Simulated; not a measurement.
# One crystal, many levels of theory: BaSrCeTiO6 (F-43m), part 3 of 3

What gap does each level of theory give for BaSrCeTiO6 (F-43m), and in what time?

Density functionals, hybrids and G0W0, plane waves, PAW. Known limits of the many-body steps: finite bands, screening cutoff and k mesh; no spin-orbit coupling in G0W0; no spin polarisation.

So far. Step 11 (G0W0@HSE06, 4×4×4 mesh, 821 empty bands, screening to …): Over all 8 irreducible mesh points the G0W0 gap is 5.195 eV, from k = Γ to k = (0.000, 0.000, 0.250). The HSE06 gap of this run on the mesh is 4.011 eV. Other states bound it: the two that bound the G0W0 gap lie 4.074 eV apart in HSE06, so state for state the correction is 5.195 − 4.074 = +1.121 eV, while gap against gap it is 5.195 − 4.011 = +1.184 eV. G0W0@HSE06 against G0W0@PBE with 861 bands: 5.195 − 4.549 = +0.646 eV.

In doubt: a part-filled 4f shell, where there is one, can sit in one of many states (step 5), so energies may not be the lowest and differences between runs may mislead; one-shot GW on d or f shells is unsure (steps 10, 11, 12), so the values of those runs are not to be relied on; masses and optical values from hybrid runs of this build are listed as unsure, which bears on the screening that GW takes from such a start.

## Step 13: All levels together

Each gap is the least one over the points named; times are wall times on shared hosts, not benchmarks. A G0W0 time includes the run's own self-consistent start. Runs with listed points see these and the mesh alone, so an edge that moves elsewhere is missed. Rows marked * are further runs, not shown as steps, whose inputs differ from the G0W0 step on the same start in the columns given; solver thresholds can differ too. Rows marked ? have an edge level that the program doubts.

```csv
level,mesh,"files, cutoff","bands summed, screening",points,gap (eV),valence top,conduction bottom,least direct gap (eV),time
LDA,6×6×6,"soft_1 PAW, 420 eV",-,mesh and listed points,2.131,Γ,Γ,2.131,10 s
PBEsol,6×6×6,"soft_1 PAW, 420 eV",-,mesh and listed points,2.160,Γ,Γ,2.160,9.7 s
PBE,6×6×6,"soft_1 PAW, 420 eV",-,mesh and path,2.160,Γ,Γ,2.160,5.7 s
PBE+SOC,6×6×6,"soft_1 PAW, 420 eV",-,mesh and listed points,2.082,Γ,"(0.000, 0.000, 0.500)",2.108,12 s
r2SCAN,6×6×6,"soft_1 PAW, 500 eV",-,mesh and listed points,2.429,Γ,Γ,2.429,11 s
HSE06,4×4×4,"soft_1 PAW, 420 eV",-,mesh and listed points,4.011,Γ,"(0.000, 0.000, 0.500)",4.055,44 s
PBE0,4×4×4,"soft_1 PAW, 420 eV",-,mesh and listed points,4.781,Γ,"(0.000, 0.000, 0.500)",4.835,45 s
DDH-PBE0,4×4×4,"soft_1 PAW, 420 eV",-,mesh and listed points,3.978,Γ,"(0.000, 0.000, 0.500)",3.983,71 s
G0W0@PBE*?,4×4×4,"soft_1 PAW, 420 eV","174, 54 eV",all 8 irreducible mesh points,4.852,"(0.250, -0.500, -0.250)",Γ,4.862,14 s
G0W0@PBE*?,4×4×4,"soft_1 PAW, 420 eV","421, 108 eV",all 8 irreducible mesh points,4.481,Γ,Γ,4.481,21 s
G0W0@PBE?,4×4×4,"soft_1 PAW, 420 eV","861, 180 eV",all 8 irreducible mesh points,4.549,Γ,Γ,4.549,38 s
G0W0@PBE*?,2×2×2,"soft_1 PAW, 420 eV","421, 108 eV",all 3 irreducible mesh points,4.514,Γ,Γ,4.514,11 s
G0W0@HSE06,4×4×4,"soft_1 PAW, 420 eV","861, 180 eV",all 8 irreducible mesh points,5.195,Γ,"(0.000, 0.000, 0.250)",5.273,2.1 min
G0W0@PBE0,4×4×4,"soft_1 PAW, 420 eV","861, 180 eV",all 8 irreducible mesh points,4.987,Γ,Γ,4.987,1.8 min
```

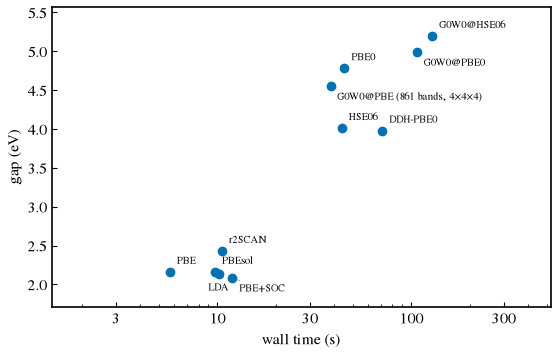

Gap against wall time for the runs shown as steps.

## Step 14: Results

* LDA, over mesh and listed points: 2.131 eV
* PBEsol, over mesh and listed points: 2.160 eV
* PBE, over mesh and path: 2.160 eV
* PBE+SOC, over mesh and listed points: 2.082 eV
* r2SCAN, over mesh and listed points: 2.429 eV
* HSE06, over mesh and listed points: 4.011 eV
* PBE0, over mesh and listed points: 4.781 eV
* DDH-PBE0, over mesh and listed points: 3.978 eV
* G0W0@PBE (861 bands, 4×4×4), over all 8 irreducible mesh points: 4.549 eV
* G0W0@HSE06, over all 8 irreducible mesh points: 5.195 eV
* G0W0@PBE0, over all 8 irreducible mesh points: 4.987 eV
* known limits: finite bands, screening cutoff and k mesh; no spin-orbit coupling in G0W0; no spin polarisation

The rows run from 2.082 eV (PBE+SOC) to 5.195 eV (G0W0@HSE06). They differ in mesh, plane-wave cutoff, bands and screening cutoff of G0W0 and the points over which the gap was sought as well as in level, so only pairs that share these are like for like. PBEsol against LDA: 2.160 − 2.131 = +0.029 eV, with the same mesh, files and cutoff, and both edges at the same k points. PBE against PBEsol: 2.160 − 2.160 = +0.000 eV, with the same mesh, files and cutoff, and both edges at the same k points. PBE0 against HSE06: 4.781 − 4.011 = +0.770 eV, with the same mesh, files and cutoff, and both edges at the same k points. DDH-PBE0 against PBE0: 3.978 − 4.781 = −0.803 eV, with the same mesh, files and cutoff, and both edges at the same k points. G0W0@PBE0 against G0W0@PBE with 861 bands: 4.987 − 4.549 = +0.438 eV, with the same mesh, files and cutoffs, and both edges at the same k points. The program doubts an edge level of G0W0@PBE with 861 bands (4×4×4, soft_1 PAW). The dielectric-dependent hybrid took 0.174 of exact exchange, against 0.25 in PBE0. G0W0@PBE (861 bands, 4×4×4) moves the gap of its own start on the mesh by 4.549 − 2.160 = +2.389 eV, between the same two levels. Both edges that PBE shows over mesh and path lie at k points where levels were corrected. Levels at other points were not corrected, so a lower G0W0 gap elsewhere in the zone is not ruled out. G0W0@HSE06 moves the gap of its own start on the mesh by 5.195 − 4.011 = +1.184 eV, with other states at the edges (they lie 4.074 eV apart at the start). Both edges that HSE06 shows over mesh and listed points lie at k points where levels were corrected. G0W0 has the conduction bottom at another k point than that. Levels at other points were not corrected, so a lower G0W0 gap elsewhere in the zone is not ruled out. G0W0@PBE0 moves the gap of its own start on the mesh by 4.987 − 4.781 = +0.206 eV, with other states at the edges (they lie 5.073 eV apart at the start). Both edges that PBE0 shows over mesh and listed points lie at k points where levels were corrected. G0W0 has the conduction bottom at another k point than that. Levels at other points were not corrected, so a lower G0W0 gap elsewhere in the zone is not ruled out. What spin-orbit coupling does to the G0W0 levels was not computed, so no sum with the G0W0 gap is formed. For G0W0@PBE: from 174 bands and 54 eV to 861 bands and 180 eV the gap moves by 4.549 − 4.852 = −0.303 eV (rung by rung 4.852, 4.481, 4.549 eV); bands and screening cutoff rise together, so their parts are not told apart. The states that bound the gap change along the series, so no limit is drawn and it is not known. The other G0W0 rows are shown at one basis each (861 bands), so their distance from the limit is not known here. With the 2×2×2 mesh in place of the 4×4×4 mesh and all else as in the G0W0@PBE row with 421 bands, the gap differs by 4.514 − 4.481 = +0.033 eV, and that of the start by 2.195 − 2.160 = +0.035 eV. The program doubts an edge level of G0W0@PBE with 421 bands (2×2×2, soft_1 PAW). The program doubts an edge level of G0W0@PBE with 421 bands (4×4×4, soft_1 PAW). For G0W0@PBE (861 bands, 4×4×4): the program marks 24 of the 48 corrected levels as in doubt (Z under floor, energies apart), among them the conduction bottom. For G0W0@HSE06: the program's warnings for this run: metallic iterate. For G0W0@PBE0: the program's warnings for this run: metallic iterate. The G0W0 runs are scalar-relativistic. The runs have no spin polarisation, and the cell holds Ce; whether a magnetic state lies lower is not shown here. The cell holds Ce; where the f levels lie against the gap was not analysed here. G0W0@PBE runs of this series with other atomic data on the same mesh, not shown as steps, give 4.690 eV (hard PAW, 930 eV, 1256 bands, screening to 234 eV); where bands and cutoffs differ too, the part of the files is not isolated. The program doubts an edge level of G0W0@PBE with 1256 bands (4×4×4, hard PAW).

Wall times in the study that this comes from, which may hold more runs than are used here (BaSrCeTiO6, 10 atoms), all on 1 × NVIDIA H100 80GB HBM3 (shared by up to 6 runs) with 2 threads of AMD EPYC 7R13 (Zen 3), shared host:

| run | level | k-mesh | cutoff | empty bands | screening cutoff | frequencies | runs | wall time |
| --- | --- | --- | --- | --- | --- | --- | --- | --- |
| SCF and bands | PBE | 6×6×6 | 420 eV | – | – | – | 1 | 5.7 s |
| G0W0 | PBE | 2×2×2 to 4×4×4 | 420 eV to 930 eV | 134 to 1216 | 54 eV to 234 eV | contour deformation | 5 | 11 s to 2 min each |
| SCF and bands | HSE06 | 4×4×4 | 420 eV | – | – | – | 1 | 44 s |
| SCF and bands | r2SCAN | 6×6×6 | 500 eV | – | – | – | 1 | 11 s |
| SCF and bands | PBE, spin-orbit | 6×6×6 | 420 eV | – | – | – | 1 | 12 s |
| G0W0 | HSE06 | 4×4×4 | 420 eV | 821 | 180 eV | contour deformation | 1 | 2.1 min |
| SCF and bands | PBE0 | 4×4×4 | 420 eV | – | – | – | 1 | 45 s |
| SCF and bands | LDA | 6×6×6 | 420 eV | – | – | – | 1 | 10 s |
| SCF and bands | PBEsol | 6×6×6 | 420 eV | – | – | – | 1 | 9.7 s |
| G0W0 | PBE0 | 4×4×4 | 420 eV | 821 | 180 eV | contour deformation | 1 | 1.8 min |
| SCF and bands | dielectric-dependent PBE0 | 4×4×4 | 420 eV | – | – | – | 1 | 71 s |

[Paths, hosts, dates, memory and timing lines, banners, echoed tables and standing remarks are left out of the program output.]

[Logs are printed without paths, hosts, clocks, repeated set-up lines and the standing remarks that a program may print on its own settings, such as how far it seeks lower states.]

[Runs of the session that timed out or met a known fault of the program may be left out.]

[Cells called generated may have been cut or substituted from an entry of the Crystallography Open Database or the Materials Project.]

[Hosts, paths, dates, database ids (printed as entryN), source tags and the programs' standing remarks are cut or masked in the printed files.]

[Where an RPA ε∞ is given, it is that of the G0W0 mesh and is not shown converged in it. Names of k-points follow the symmetry that the program found, which can be lower than the space group named. Band edges on a path are those of the sampled points; other points can move an edge, and change direct to indirect where valleys lie close.]

[Hybrid gaps are those of their k-mesh and are not shown converged in it.]
